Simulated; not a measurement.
# BeBH3 (singlet): one geometry, many settings at distance Be2–H5 = 3.696 Å

What do other methods and options give for BeBH3 (singlet) at this geometry, and how long do they take?

The runs use an electronic-structure code, Gaussian basis; the settings change from run to run.

38 further runs of the same task are left out: 22 for a known fault of the program, 13 that didn't finish, 3 set aside as unsound or not needed. Runs told in other sessions of the task aren't counted.

## (1) The geometry

The geometry derives from a PBE0/def2-TZVP stationary point (not a proven minimum). One bond is set to the value named and the two fragments are kept rigid.

5 atoms, charge 0, spin multiplicity 1.

Atoms are counted from 1 here; the program's logs count them from 0.

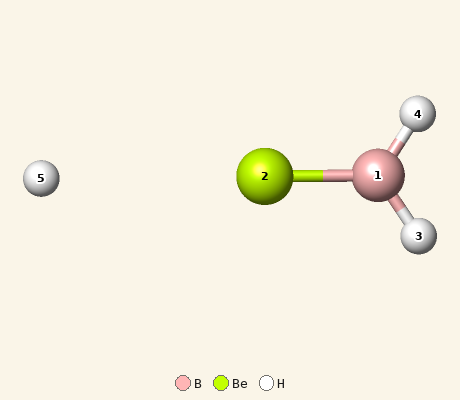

The geometry (boron pink, beryllium green, hydrogen white); atoms are numbered from 1 in the order of the file.

Coordinates:

```mol
BBeH3
  3D, bonds by distance, orders not assigned

  5  3  0  0  0  0  0  0  0  0999 V2000
    0.0000    0.0000    0.9262 B   0  0
    0.0000    0.0000   -0.9470 Be  0  0
    0.0000    1.0032    1.5880 H   0  0
    0.0000   -1.0032    1.5880 H   0  0
    0.0000    0.0000   -4.6430 H   0  0
  1  2  8  0
  1  3  8  0
  1  4  8  0
M  END
```

## (2) NEVPT4(SD)(8,6)/6-31G

in.yaml

```yaml
crystal:
  periodic: [false, false, false]
  atoms:
    - {symbol: B, position_ang: [0.000000, 0.000000, 0.926180]}
    - {symbol: Be, position_ang: [0.000000, 0.000000, -0.946981]}
    - {symbol: H, position_ang: [0.000000, 1.003181, 1.588035]}
    - {symbol: H, position_ang: [0.000000, -1.003180, 1.588036]}
    - {symbol: H, position_ang: [0.000000, 0.000000, -4.642981]}
basis:
  gaussian: {orbitals: 6-31G}
correlation: {method: fic_nevpt4_sd, electrons: outside_noble_gas, active_space: {window: {electrons: 8, orbitals: 6}}}
```

On the command line:

```bash
$ dft run in.yaml --threads 1 --pin off --events-out ev --progress --plain --max-ram 2393MiB
```

The program printed:

```text
Functional definition: HF
  name "HF"
  cite "Fock, Z. Phys. 61, 126 (1930) doi:10.1007/BF01340294"
  parent pbe
  exchange = exact_x
  correlation = 0
347 factors; integrals over basis functions are off by at most 2.8e-4 eV
mean field evaluation 1: about -1105.6164 eV, gradient 1.7e1 eV
mean field evaluation 2: about -1105.6111 eV, gradient 1.7e1 eV
mean field evaluation 4: about -1109.1176 eV, gradient 4.0e0 eV
mean field evaluation 8: about -1109.3059 eV, gradient 2.1e-3 eV
mean field evaluation 16: about -1092.6266 eV, gradient 5.2e-1 eV
mean field evaluation 32: about -1107.0051 eV, gradient 6.8e-6 eV
mean field -1109.30590982 eV, -40.7662402715 hartree, gradient 3.0e-6 eV, S^2 0.000000; 5 other end points of the search recorded, 0 dependent functions left out; unrestricted orbitals would lower it
reference -1109.30590982 eV, -40.7662402715 hartree; 6, 6 occupied and 18, 18 virtual orbitals, 347 factors
state -1112.36317660 eV, -40.8785927533 hartree
state -1112.36317660 eV, -40.8785927533 hartree; corrected -1114.17706331 eV, -40.9452518602 hartree
Total energy: -1114.17706331 eV, -40.9452518602 hartree
```

Wall time 0.78 s (1 thread of AMD EPYC 9B14, shared host).

From the report: 125 determinants; active occupations 2.00, 2.00, 1.98, 1.31, 0.69, 0.01.

## (3) NEVPT2(6,5)/6-31G

in.yaml, as its differences from that of step 2:

```diff
@@ -10,2 +10,2 @@
   gaussian: {orbitals: 6-31G}
-correlation: {method: fic_nevpt4_sd, electrons: outside_noble_gas, active_space: {window: {electrons: 8, orbitals: 6}}}
+correlation: {method: sc_nevpt2, electrons: outside_noble_gas, active_space: {window: {electrons: 6, orbitals: 5}}}
```

The command is unchanged.

The program printed:

```text
Functional definition: HF
  name "HF"
  cite "Fock, Z. Phys. 61, 126 (1930) doi:10.1007/BF01340294"
  parent pbe
  exchange = exact_x
  correlation = 0
347 factors; integrals over basis functions are off by at most 2.8e-4 eV
mean field evaluation 1: about -1105.6164 eV, gradient 1.7e1 eV
mean field evaluation 2: about -1105.6111 eV, gradient 1.7e1 eV
mean field evaluation 4: about -1109.1176 eV, gradient 4.0e0 eV
mean field evaluation 8: about -1109.3059 eV, gradient 2.1e-3 eV
mean field evaluation 16: about -1092.6266 eV, gradient 5.2e-1 eV
mean field evaluation 32: about -1107.0051 eV, gradient 6.8e-6 eV
mean field -1109.30590982 eV, -40.7662402715 hartree, gradient 3.0e-6 eV, S^2 0.000000; 5 other end points of the search recorded, 0 dependent functions left out; unrestricted orbitals would lower it
reference -1109.30590982 eV, -40.7662402715 hartree; 6, 6 occupied and 18, 18 virtual orbitals, 347 factors
state -1112.36172009 eV, -40.8785392276 hartree
state -1112.36172009 eV, -40.8785392276 hartree; corrected -1113.71687655 eV, -40.9283403088 hartree
Total energy: -1113.71687655 eV, -40.9283403088 hartree
```

It took 0.72 s on 1 thread of AMD EPYC 9B14, shared host.

From the report: 100 determinants; active occupations 2.00, 1.98, 1.31, 0.69, 0.01.

## (4) NEVPT2(4,6)/cc-pVDZ

in.yaml, as its differences from that of step 3:

```diff
@@ -9,3 +9,5 @@
 basis:
-  gaussian: {orbitals: 6-31G}
-correlation: {method: sc_nevpt2, electrons: outside_noble_gas, active_space: {window: {electrons: 6, orbitals: 5}}}
+  gaussian: {orbitals: cc-pVDZ}
+correlation: {method: sc_nevpt2, electrons: valence, active_space: {window: {electrons: 4, orbitals: 6}, states: [{multiplicity: 1, weights: [1, 0.5, 1]}]}}
+accuracy: high
+scf: {lower_state_search: off}
```

Same command.

The program printed, shortened:

```text
Functional definition: HF
  name "HF"
  cite "Fock, Z. Phys. 61, 126 (1930) doi:10.1007/BF01340294"
  parent pbe
[...]
905 factors; integrals over basis functions are off by at most 6.3e-9 eV
[...]
mean field -1110.00134616 eV, -40.7917970854 hartree, gradient 2.1e-8 eV, S^2 0.000000; 0 other end points of the search recorded, 0 dependent functions left out
reference -1110.00134616 eV, -40.7917970854 hartree; 6, 6 occupied and 37, 37 virtual orbitals, 905 factors
state -1113.03850275 eV, -40.9034105313 hartree
state -1111.47290268 eV, -40.8458757901 hartree
state -1110.61824586 eV, -40.8144677313 hartree
state -1113.03850275 eV, -40.9034105313 hartree; corrected -1115.46514729 eV, -40.9925880735 hartree
state -1111.47290268 eV, -40.8458757901 hartree; corrected -1114.37798463 eV, -40.9526355826 hartree
state -1110.61824586 eV, -40.8144677313 hartree; corrected -1113.01622678 eV, -40.9025919046 hartree
Total energy: -1114.26814655 eV, -40.9485991077 hartree
Checks for a lower state left out: stability, starts, cluster_reference, orbital_swaps, neighbouring_geometries, increment
```

Run time: 0.93 s. Hardware: 1 thread of AMD EPYC 9B14, shared host.

From the report: 69 determinants; active occupations (of the averaged states) 1.91, 1.05, 0.41, 0.40, 0.22, 0.02.

## (5) BCCD(T) on RHF/def2-TZVP

in.yaml, as its differences from that of step 4:

```diff
@@ -9,5 +9,5 @@
 basis:
-  gaussian: {orbitals: cc-pVDZ}
-correlation: {method: sc_nevpt2, electrons: valence, active_space: {window: {electrons: 4, orbitals: 6}, states: [{multiplicity: 1, weights: [1, 0.5, 1]}]}}
-accuracy: high
+  gaussian: {orbitals: def2-TZVP}
+magnetization: {spin_polarized: false}
+correlation: {method: bccd_t, electrons: outside_noble_gas}
 scf: {lower_state_search: off}
```

Same command.

The program printed, shortened:

```text
Functional definition: HF
  name "HF"
  cite "Fock, Z. Phys. 61, 126 (1930) doi:10.1007/BF01340294"
  parent pbe
[...]
499 factors; integrals over basis functions are off by at most 1.2e-3 eV
[...]
mean field -1110.31818005 eV, -40.8034405161 hartree, gradient 1.1e-6 eV, S^2 0.000000; 0 other end points of the search recorded, 0 dependent functions left out
2 core orbitals not correlated: weight in the atoms' cores, before any rotation towards them, 1.000 or more for the frozen orbitals, at most 0.000 for the correlated occupied ones
reference -1110.31818005 eV, -40.8034405161 hartree; 4, 4 occupied and 62, 62 virtual orbitals, 499 factors
second order -4.22025194 eV of doubles, -0.00000000 eV of singles
cycle   1  -4.80982425 eV  change    -1.0e0 eV  update   1.5e-1
[...]
cycle  17  -6.12879352 eV  change    4.2e-7 eV  update   4.2e-7
perturbative correction -0.27392326 eV, -0.0100664943 hartree
WARN: these amplitudes may be one of several solutions (largest doubles amplitude 0.62, level shift 2.31 eV)
Total energy: -1116.72089684 eV, -41.0387360181 hartree
Checks for a lower state left out: stability, starts, cluster_reference, orbital_swaps, neighbouring_geometries, increment
```

Run time: 1.4 s. Hardware: 1 thread of AMD EPYC 9B14, shared host.

From the report: correlation -6.4027 eV; largest double amplitude 0.62. The report flags that the cluster equations may have other roots.

## (6) BCCD/6-31G

in.yaml, as its differences from that of step 5:

```diff
@@ -9,5 +9,7 @@
 basis:
-  gaussian: {orbitals: def2-TZVP}
+  gaussian: {orbitals: 6-31G, fitting: {mean_field: def2-universal-jkfit}}
 magnetization: {spin_polarized: false}
-correlation: {method: bccd_t, electrons: outside_noble_gas}
+hamiltonian: {xc: {name: PBE}}
+correlation: {method: bccd, electrons: outside_noble_gas}
+accuracy: high
 scf: {lower_state_search: off}
```

Launched as before.

The program printed, shortened:

```text
Functional definition: PBE
  name "PBE"
  cite "Perdew, Burke & Ernzerhof, Phys. Rev. Lett. 77, 3865 (1996) doi:10.1103/PhysRevLett.77.3865"
  parent pbe
[...]
180 factors; integrals over basis functions are off by at most 1.9e-1 eV
[...]
mean field -1116.88204048 eV, -41.0446579379 hartree, gradient 1.2e-8 eV, S^2 0.000000; 0 other end points of the search recorded, 0 dependent functions left out
2 core orbitals not correlated: weight in the atoms' cores, before any rotation towards them, 1.000 or more for the frozen orbitals, at most 0.000 for the correlated occupied ones
reference -1108.84445972 eV, -40.7492822930 hartree; 4, 4 occupied and 18, 18 virtual orbitals, 180 factors
second order -3.47148323 eV of doubles, -0.34204191 eV of singles
cycle   1  -3.59232790 eV  change   -9.9e-1 eV  update   1.3e-1
[...]
cycle  28  -5.29025130 eV  change  -9.7e-11 eV  update  9.2e-11
WARN: these amplitudes may be one of several solutions (largest doubles amplitude 0.69, level shift 5.92 eV)
Total energy: -1114.13471102 eV, -40.9436954425 hartree
Checks for a lower state left out: stability, starts, cluster_reference, orbital_swaps, neighbouring_geometries, increment
```

It took 0.54 s on 1 thread of AMD EPYC 9B14, shared host.

From the report: correlation -5.2903 eV; largest double amplitude 0.69. The report flags that the cluster equations may have other roots.

## (7) CCSDT on UHF/6-31G

in.yaml

```yaml
crystal:
  periodic: [false, false, false]
  atoms:
    - {symbol: B, position_ang: [0.000000, 0.000000, 0.926180]}
    - {symbol: Be, position_ang: [0.000000, 0.000000, -0.946981]}
    - {symbol: H, position_ang: [0.000000, 1.003181, 1.588035]}
    - {symbol: H, position_ang: [0.000000, -1.003180, 1.588036]}
    - {symbol: H, position_ang: [0.000000, 0.000000, -4.642981]}
basis:
  gaussian: {orbitals: 6-31G}
magnetization: {spin_polarized: true, initial_magnetization: 0}
correlation: {method: ccsdt, electrons: outside_noble_gas}
```

Same command.

The program printed, shortened:

```text
Functional definition: HF
  name "HF"
  cite "Fock, Z. Phys. 61, 126 (1930) doi:10.1007/BF01340294"
  parent pbe
[...]
544 factors; integrals over basis functions are off by at most 2.6e-7 eV
[...]
mean field -1112.02596974 eV, -40.8662006298 hartree, gradient 1.9e-6 eV, S^2 0.980401; 14 other end points of the search recorded, 0 dependent functions left out
determinant -1112.02596974 eV, -40.8662006298 hartree, with singles and doubles -1114.25808450 eV, -40.9482293343 hartree
determinant -1110.63716524 eV, -40.8151630056 hartree, with singles and doubles -1113.27912681 eV, -40.9122533026 hartree
determinant -1110.44419725 eV, -40.8080715629 hartree, with singles and doubles -1113.30401146 eV, -40.9131677966 hartree
determinant -1110.44387675 eV, -40.8080597846 hartree, with singles and doubles -1113.30780315 eV, -40.9133071385 hartree
determinant -1109.55908325 eV, -40.7755442231 hartree, with singles and doubles -1111.79454746 eV, -40.8576960177 hartree
determinant -1108.72306541 eV, -40.7448211343 hartree, with singles and doubles -1111.14728256 eV, -40.8339094714 hartree
determinant -1109.30584213 eV, -40.7662377838 hartree, with singles and doubles -1113.73800770 eV, -40.9291168643 hartree
2 core orbitals not correlated: weight in the atoms' cores, before any rotation towards them, 1.000 or more for the frozen orbitals, at most 0.000 for the correlated occupied ones
reference -1112.02596974 eV, -40.8662006298 hartree; 4, 4 occupied and 18, 18 virtual orbitals, 544 factors
second order -1.65357037 eV of doubles, -0.00000000 eV of singles
cycle   1  -2.02932116 eV  change   -3.8e-1 eV  update   5.6e-2
[...]
cycle  32  -2.34946537 eV  change   -3.1e-7 eV  update   8.3e-8
WARN: these amplitudes may be one of several solutions (largest doubles amplitude 0.75, level shift 0.00 eV)
Total energy: -1114.37543511 eV, -40.9525418897 hartree
```

Run time: 2.3 s. Hardware: 1 thread of AMD EPYC 9B14, shared host.

From the report: ⟨S²⟩ of the determinant 0.980 (pure singlet: 0.00); correlation -2.3495 eV; T1 0.049; largest double amplitude 0.75. The determinant of CCSDT (⟨S²⟩ 0.98) is far from a pure spin state, so its energy mixes those of several spin states; high orders of coupled cluster remove much of that, low ones don't. The report flags that the cluster equations may have other roots.

## (8) The runs in one table

Where basis and cores are those of an earlier FCI/6-31G run (-1114.3860 eV), and the records show the same count of frozen orbitals and kind of state, the miss against it is given; a blank cell means that this couldn't be shown. † marks a result that the program doubts.

| level | correlated | functions | energy (eV) | from FCI (meV) | time |
| --- | --- | --- | --- | --- | --- |
| NEVPT4(SD)(8,6)/6-31G | outside noble gas | 24 | -1114.1771 | 208.9 | 0.78 s |
| NEVPT2(6,5)/6-31G | outside noble gas | 24 | -1113.7169 | 669.1 | 0.72 s |
| NEVPT2(4,6)/cc-pVDZ (mean of several states) | valence | 43 | -1114.2681 |  | 0.93 s |
| BCCD(T) on RHF/def2-TZVP † | outside noble gas | 68 | -1116.7209 |  | 1.4 s |
| BCCD/6-31G (on PBE orbitals) † | outside noble gas | 24 | -1114.1347 | 251.3 | 0.54 s |
| CCSDT on UHF/6-31G † | outside noble gas | 24 | -1114.3754 | 10.6 | 2.3 s |

## (9) Outcome

| quantity | value |
| --- | --- |
| runs | 6 |
| quickest | BCCD/6-31G (on PBE orbitals) †, 0.54 s |
| slowest | CCSDT on UHF/6-31G †, 2.3 s |

In words: Total energies in different bases, with other cores or another treatment of relativity can't be set against each other. CCSDT on UHF/6-31G † took 4 times as long as BCCD/6-31G (on PBE orbitals) †; the jobs differ in more than the method. Among the correlated runs with a miss given, it spans +11 to +669 meV. Cores frozen from Kohn-Sham orbitals shift the total energy.
